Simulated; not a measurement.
# Angle-resolved view of monolayer T-MgBr2

How far below the vacuum do the levels of monolayer T-MgBr2 lie, and where along the normal do they sit?

Method: DFT, PBEsol, plane-wave PAW, default files, scalar-relativistic, in the first sound run; inputs show where later runs differ.

## (1) The starting structure

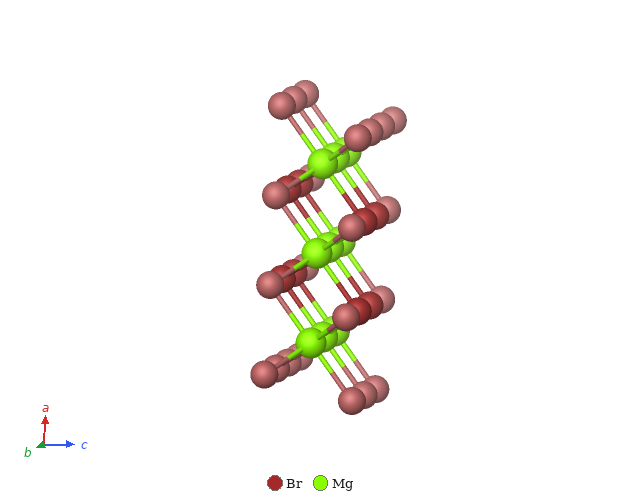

Start, viewed from the side, with the c axis across the page; bromine red, magnesium green. 2×2×1 cells are drawn. Some periodic images of atoms are drawn too.

The cell holds 3 atoms: 2 Br and 1 Mg. Its edges and angles: a = 3.810 Å, b = 3.810 Å, c = 18.130 Å, α = 90.0°, β = 90.0°, γ = 120.0°. It derives from MgBr2. How the cell was made: sheets cut from a layered crystal; 1 sheet. Regions: L1, 1 atom (1 Br); L2, 1 atom (1 Mg); L3, 1 atom (1 Br). Vacuum lies along c.

## (2) Relaxation

The cut or typed positions aren't at rest, and spectra shift with geometry, so the relaxation comes first. A dispersion term is on.

The input, input.yaml:

```yaml
crystal:
  lattice:
    - [3.81, 0.0, 0.0]
    - [-1.905, 3.299556788, 0.0]
    - [0.0, 0.0, 18.13]
  atoms:
    - { symbol: Br, position: [0.333333333, 0.666666667, 0.586321015] }
    - { symbol: Mg, position: [0.0, 0.0, 0.5] }
    - { symbol: Br, position: [0.666666667, 0.333333333, 0.413678985] }
kpoints:
  mp_grid: { grid: [6, 6, 1] }
scf:
  occupations: { method: fermi_dirac, width: 0.02 }
  n_extra_bands: 8
hamiltonian:
  xc: pbesol
  pseudopotentials: { kind: paw }
  dispersion: d3bj
output:
  forces: true
  write_potential: true
  volumetric_format: []
relax:
  f_tol: 0.03
  max_steps: 45
```

The run is started by

```console
$ dft run input.yaml --threads 4 --pin off --max-ram 10240MiB --backend cpu --events-out ev --progress --plain --runs-dir out
```

Numbers of over 12 decimals in the logs are rounded to 6 here.

What it wrote:

```text
scf.n_extra_bands = 8 over 12 filled bands (N_el = 24.0): the run solves 20 bands
Engine: dft, aarch64-unknown-linux-gnu
Pseudopotentials: kind: paw
Pseudopotential: Br, paw, valence charge 7, recommended cutoff 420 eV (normal), Br.paw
Pseudopotential: Mg, paw, valence charge 10, recommended cutoff 420 eV (normal), Mg.paw
Functional definition: PBEsol
  exchange = pbesol_x
  correlation = pbesol_c
Crystal: 3 atoms, lattice volume = 227.918 Å³
Basis set: ecut = 420 eV, 4429 PW (Γ), exchange–correlation on 54×54×250 points (8 copies of the dense FFT grid, shifted against one another)
Bands: 20, of which v1, the nominal top of the filled ones, is band 12 counted from 1 (11 counted from 0)
Symmetry: 12 space group operations
Space group: P-3m1 (ITA 164), of the structure as read, at distance tolerance 6.1e-5 Å
k-points: 7 of 36
Non-local potential: Br, projectors of the file, l = 0: 2, l = 1: 2, l = 2: 2
Non-local potential: Mg, projectors of the file, l = 0: 3, l = 1: 2, l = 2: 1
PAW form: soft (Blöchl's): semilocal exchange-correlation on the pseudo side does not see the compensation charge
PAW frozen core: Br, regenerated for the run's functional, and the local potential with it (the file was generated under x = pbe(κ = 0.804, μ = 0.219515), c = pbe(β = 0.066725))
PAW frozen core: Mg, regenerated for the run's functional, and the local potential with it (the file was generated under x = pbe(κ = 0.804, μ = 0.219515), c = pbe(β = 0.066725))
PAW one-centre angular grid: Br, 110 points (default); XC on 64 Gauss nodes
PAW one-centre angular grid: Mg, 110 points (default); XC on 64 Gauss nodes
Initial density: superposition of atomic densities (neutral atoms: chi_scale 0, normalization atom), corrected by the library's trained network
Initial wavefunctions: pseudopotential atomic-orbital guess
Functional: x = pbesol(κ = 0.804, μ = 0.123457), c = pbesol(β = 0.046)
SCF iter   1: F=—  HF=-7389.935531 eV  |F-HF|=—  |Δ(HF+E_count)|=         —  Δρ=1.26e-3  dr2=4.31e-3  ethr=1.77e-3  ⟨swp⟩=10.1  Hψ=1015  notcnv=0  defer=1
preconditioner: auto → none  [insulator: Δε(μ)=4.625 eV  Ē_g=12.608 eV  σ=0.020 eV  W_gap=1.00  n_scr=10 (ndim 8)  ℏωp=9.8 eV  f_vac=0.630  D(μ)=0.00/eV (n_scr^D=0)  ε∞_Penn≈1.6]
SCF iter   2: F=—  HF=-7389.935236 eV  |F-HF|=—  |Δ(HF+E_count)|=   2.95e-4  Δρ=4.94e-4  dr2=4.36e-4  ethr=1.80e-5  ⟨swp⟩=3.1  Hψ=327  notcnv=0  defer=25
SCF iter   3: F=—  HF=-7389.935391 eV  |F-HF|=—  |Δ(HF+E_count)|=   1.55e-4  Δρ=1.61e-4  dr2=8.50e-5  ethr=1.82e-6  ⟨swp⟩=3.6  Hψ=239  notcnv=0  defer=25
iter 4 did not close the SCF: its close was put off for the readings that it lacked (scf_convergence_deferred on its scf_iter line)
SCF iter   4: F=-7389.935416 eV  HF=-7389.935419 eV  |F-HF|=2.88e-6  |Δ(HF+E_count)|=   2.77e-5  Δρ=6.67e-5  dr2=1.45e-5  ethr=3.54e-7  ⟨swp⟩=2.3  Hψ=197  notcnv=0  defer=25
iter 5 did not close the SCF: its close was put off for the readings that it lacked (scf_convergence_deferred on its scf_iter line)
SCF iter   5: F=-7389.935423 eV  HF=-7389.935422 eV  |F-HF|=4.25e-7  |Δ(HF+E_count)|=   3.70e-6  Δρ=1.53e-5  dr2=3.99e-7  ethr=6.05e-8  ⟨swp⟩=2.0  Hψ=170  notcnv=0  defer=25
SCF iter   6: F=-7389.935423 eV  HF=-7389.935423 eV  |F-HF|=2.57e-8  |Δ(HF+E_count)|=   4.48e-7  Δρ=3.34e-6  dr2=1.21e-8  ethr=1.66e-9  ⟨swp⟩=9.0  Hψ=888  notcnv=0
SCF 1 converged in 6 iterations: F = -7389.935423 eV  dr2 = 1.21e-8
  greatest PAW one-centre occupation: 1.000 electrons in one spin orbital (limit 2), on the Mg atom at site 1 (counted from 0), in its partial waves of l = 0
relax step   1: F+E_penalty+E_count = -7389.93542282 eV  Δ(F+E_penalty+E_count) = +0.000e0 eV  max|allowed force component| = 3.673e-1 eV/Å  Δτ_max = 0.0000 Å  (6 SCF iters, dr2 threshold 2.25e-5 eV, accepted)
Initial density: handed on by an earlier stage of this run
Initial wavefunctions: those handed on with the density
iter 1 solved again at ethr=1.28e-4 eV; its pass at ethr=3.10e-3 eV (dr2=3.08e-2 eV) is discarded
SCF iter   1: F=—  HF=-7389.949275 eV  |F-HF|=—  |Δ(HF+E_count)|=         —  Δρ=2.45e-3  dr2=3.53e-2  ethr=1.28e-4  ⟨swp⟩=1.6  Hψ=696  notcnv=0  defer=23
preconditioner: auto → none  [insulator: Δε(μ)=4.982 eV  Ē_g=12.856 eV  σ=0.020 eV  W_gap=1.00  n_scr=10 (ndim 8)  ℏωp=9.8 eV  f_vac=0.644  D(μ)=0.00/eV (n_scr^D=0)  ε∞_Penn≈1.6]
SCF iter   2: F=—  HF=-7389.941037 eV  |F-HF|=—  |Δ(HF+E_count)|=   8.24e-3  Δρ=1.13e-3  dr2=7.48e-3  ethr=1.28e-4  ⟨swp⟩=3.0  Hψ=219  notcnv=0  defer=23
SCF iter   3: F=—  HF=-7389.938972 eV  |F-HF|=—  |Δ(HF+E_count)|=   2.07e-3  Δρ=5.52e-4  dr2=6.60e-4  ethr=3.12e-5  ⟨swp⟩=2.1  Hψ=206  notcnv=0  defer=23
SCF iter   4: F=—  HF=-7389.938821 eV  |F-HF|=—  |Δ(HF+E_count)|=   1.51e-4  Δρ=1.06e-4  dr2=1.71e-5  ethr=2.75e-6  ⟨swp⟩=2.6  Hψ=175  notcnv=0  defer=23
SCF iter   5: F=-7389.938822 eV  HF=-7389.938822 eV  |F-HF|=1.03e-8  |Δ(HF+E_count)|=   1.79e-6  Δρ=1.26e-5  dr2=2.56e-7  ethr=3.51e-8  ⟨swp⟩=12.4  Hψ=986  notcnv=0
SCF 2 converged in 5 iterations: F = -7389.938822 eV  dr2 = 2.56e-7
relax step   2: F+E_penalty+E_count = -7389.93882245 eV  Δ(F+E_penalty+E_count) = -3.400e-3 eV  max|allowed force component| = 3.630e-1 eV/Å  Δτ_max = 0.1219 Å  (5 SCF iters, dr2 threshold 8.43e-6 eV, accepted)
SCF iter   1: F=—  HF=-7389.961420 eV  |F-HF|=—  |Δ(HF+E_count)|=         —  Δρ=1.10e-3  dr2=6.91e-3  ethr=3.12e-4  ⟨swp⟩=4.9  Hψ=409  notcnv=0  defer=25
preconditioner: auto → none  [insulator: Δε(μ)=4.863 eV  Ē_g=12.737 eV  σ=0.020 eV  W_gap=1.00  n_scr=10 (ndim 8)  ℏωp=9.8 eV  f_vac=0.636  D(μ)=0.00/eV (n_scr^D=0)  ε∞_Penn≈1.6]
SCF iter   2: F=—  HF=-7389.959918 eV  |F-HF|=—  |Δ(HF+E_count)|=   1.50e-3  Δρ=5.27e-4  dr2=1.72e-3  ethr=2.88e-5  ⟨swp⟩=3.0  Hψ=271  notcnv=0  defer=25
SCF iter   3: F=—  HF=-7389.959458 eV  |F-HF|=—  |Δ(HF+E_count)|=   4.60e-4  Δρ=2.67e-4  dr2=1.57e-4  ethr=7.15e-6  ⟨swp⟩=2.3  Hψ=183  notcnv=0  defer=25
SCF iter   4: F=-7389.959423 eV  HF=-7389.959423 eV  |F-HF|=3.01e-8  |Δ(HF+E_count)|=   3.52e-5  Δρ=5.30e-5  dr2=4.16e-6  ethr=3.43e-8  ⟨swp⟩=11.6  Hψ=1063  notcnv=0
SCF 3 converged in 4 iterations: F = -7389.959423 eV  dr2 = 4.16e-6
relax step   3: F+E_penalty+E_count = -7389.95942299 eV  Δ(F+E_penalty+E_count) = -2.060e-2 eV  max|allowed force component| = 9.069e-3 eV/Å  Δτ_max = 0.0562 Å  (4 SCF iters, dr2 threshold 8.24e-6 eV, accepted)
iter 1 solved again at ethr=1.73e-8 eV; its pass at ethr=3.10e-3 eV (dr2=4.16e-6 eV) is discarded
SCF iter   1: F=—  HF=-7389.959416 eV  |F-HF|=—  |Δ(HF+E_count)|=         —  Δρ=5.30e-5  dr2=4.16e-6  ethr=1.73e-8  ⟨swp⟩=1.0  Hψ=453  notcnv=0  defer=25
preconditioner: auto → none  [insulator: Δε(μ)=4.848 eV  Ē_g=12.741 eV  σ=0.020 eV  W_gap=1.00  n_scr=10 (ndim 8)  ℏωp=9.8 eV  f_vac=0.637  D(μ)=0.00/eV (n_scr^D=0)  ε∞_Penn≈1.6]
SCF iter   2: F=—  HF=-7389.959423 eV  |F-HF|=—  |Δ(HF+E_count)|=   7.02e-6  Δρ=2.60e-5  dr2=9.57e-7  ethr=1.73e-8  ⟨swp⟩=1.0  Hψ=115  notcnv=0  defer=25
SCF iter   3: F=-7389.959423 eV  HF=-7389.959423 eV  |F-HF|=1.97e-9  |Δ(HF+E_count)|=   1.21e-7  Δρ=1.52e-6  dr2=4.68e-9  ethr=4.17e-10  ⟨swp⟩=8.4  Hψ=864  notcnv=0
SCF 4 converged in 3 iterations: F = -7389.959423 eV  dr2 = 4.68e-9
relax step   4: F+E_penalty+E_count = -7389.95942317 eV  Δ(F+E_penalty+E_count) = -1.780e-7 eV  max|allowed force component| = 8.878e-3 eV/Å  Δτ_max = 0.0000 Å  (3 SCF iters, accepted)
NSCF: frozen V_eff on 7 k-points
the band table was solved once a step of the walk had ended and its energy, with any forces and stress, was formed, with the checks that follow a solve (1182 applications of the Hamiltonian). They found nothing against the state; the energy, forces and stress were not computed again (output.eigenvalues in the input reference)
SCF converged after 3 iterations
Free energy (F): -7389.959423 eV
Harris-Foulkes:  -7389.959423 eV  (|F-HF|=1.97e-9)
Internal energy: -7389.959423 eV  (E = F + TS)
E sigma→0 (E₀):  -7389.959423 eV
Fermi energy:    -1.477463 eV
--- Per-component energies (eV) ---
  E_band       = -555.147711
  E_kinetic    = 344.306834
  E_local      = -9293.242748  (includes V_loc(G=0)·N_el)
  E_nonlocal   = 237.394821
  E_hartree    = 4226.714336
  E_xc         = -552.777354
  E_vxc        = -246.178490  (∫ρ·V_xc dr)
  E_paw        = -4687.318098  (= ΣΔE_a)
  E_vpaw       = -50.858253  (= ΣTr[D̂ρ^β])
  E_aug_tail   = -0.000006  (compensation charges beyond the density's cutoff)
  E_ewald      = 2335.171407
  E_disp       = -0.452018  (pairwise vdW)
  E_core_change = 0.243403  (= ΣΔE_core)
  E_smearing   = -0.000000  (= −TS)
  E_closure    = -0.000000  (closes the sum)
  Σ components = -7389.959423   (vs F -7389.959423, Δ=0.00e0)
--- Forces (eV/Å), atoms counted from 1 ---
  atom   1  Br     0.00000000     0.00000000     0.00887784
  atom   2  Mg    -0.00000000    -0.00000000     0.00000000
  atom   3  Br     0.00000000    -0.00000000    -0.00887784
  max |Σ_I F_I| component: 3.70e-17 eV/Å
--- Band table (eV; the first three rows and the last of 7) ---
  k-point 0: bands = [... 8 lower, -4.2451, -4.2451, -3.9084, -3.9084, 0.9391, 2.0471, 3.2432, 3.2577, ... 4 higher]
  k-point 1: bands = [... 8 lower, -4.6610, -4.4902, -4.2828, -4.0036, 1.8344, 2.8690, 3.4619, 3.5697, ... 4 higher]
  k-point 2: bands = [... 8 lower, -5.3071, -4.8764, -4.3624, -4.2327, 1.9636, 2.8236, 3.6667, 4.4286, ... 4 higher]
  k-point 6: bands = [... 8 lower, -6.3517, -5.7103, -4.5787, -4.5787, 2.5309, 4.2028, 4.2028, 5.6335, ... 4 higher]
--- Relaxed structure (4 steps of the walk, 4 accepted, 0 SCFs on fresh bases) ---
  F+E_penalty+E_count = -7389.95942317 eV   max|allowed force component| = 8.878e-3 eV/Å
  atoms:
    - { symbol: Br, position: [0.333333, 0.666667, 0.582695] }
    - { symbol: Mg, position: [0, 0, 0.5] }
    - { symbol: Br, position: [0.666667, 0.333333, 0.417305] }
```

It took 2 s on 4 threads of Arm Neoverse V1, shared host; peak memory 0.43 GiB; 6.9 s of CPU time.

The steps of the relaxation:

| step | energy less that of the first step (eV) | largest force component (eV/Å) |
| --- | --- | --- |
| 1 | 0.0000 | 0.3673 |
| 2 | -0.0034 | 0.3630 |
| 3 | -0.0240 | 0.0091 |
| 4 | -0.0240 | 0.0089 |

Forces are held to the 12 operations that the run works with; a distortion that breaks them can't arise in this run.

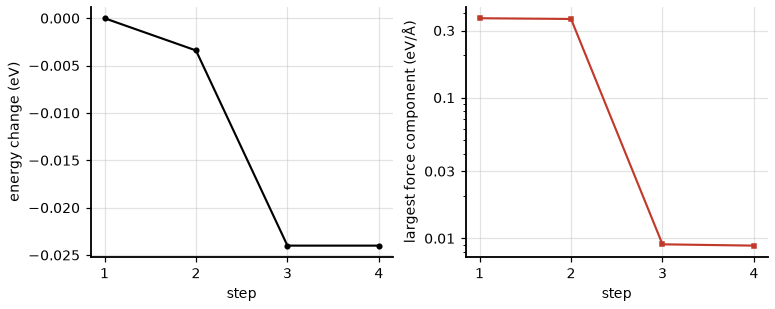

Energy and largest force along the relaxation.

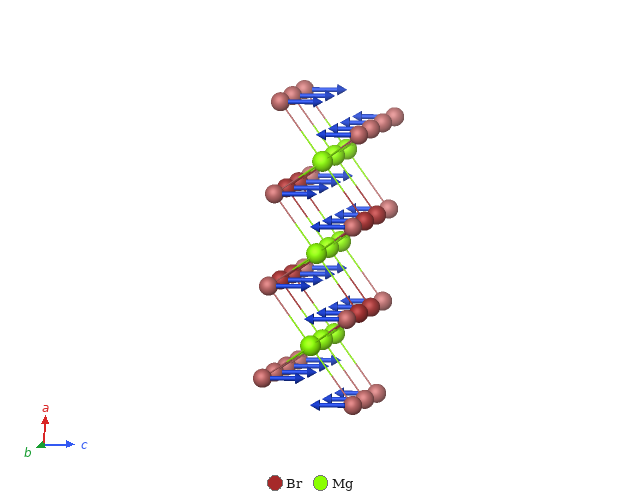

Displacements in the relaxation, exaggerated; the longest in the cell stands for 0.07 Å. 2×2×1 cells are drawn. Some periodic images of atoms are drawn too.

The atoms that moved most (Å):

| atom | dx | dy | dz | length |
| --- | --- | --- | --- | --- |
| Br1 | 0.000 | 0.000 | -0.066 | 0.066 |
| Br3 | 0.000 | 0.000 | 0.066 | 0.066 |

Final coordinates:

```xyz
3
Lattice="3.8100 0.0000 0.0000 -1.9050 3.2996 0.0000 0.0000 0.0000 18.1300" Properties=species:S:1:pos:R:3
Br    0.0000    2.1997   10.5643
Mg    0.0000    0.0000    9.0650
Br    1.9050    1.0999    7.5657
```

This step gave:

* free energy: -7389.9594 eV
* Fermi energy: -1.477 eV
* symmetry operations: 12
* gap on the k-mesh: 4.848 eV
* ionisation potential, upper face: 7.344 eV
* upper vacuum level less the lowest empty level (Kohn–Sham affinity): 2.497 eV
* ionisation potential, lower face: 7.344 eV

The relaxation ends 8.0 meV an atom lower, with a largest force component of 0.0089 eV/Å.

(Part 1 of 3 ends here.)

[Logs are printed without paths, hosts, clocks, repeated set-up lines and the standing remarks that a program may print on its own settings, such as how far it seeks lower states.]

[Hosts, paths, dates, database ids (printed as entryN), source tags and the programs' standing remarks are cut or masked in the printed files.]

[Maps of the electrostatic potential energy from the program leave out the sawtooth potential of an applied field or a dipole correction, so their vacuum need not be flat; work functions include it.]
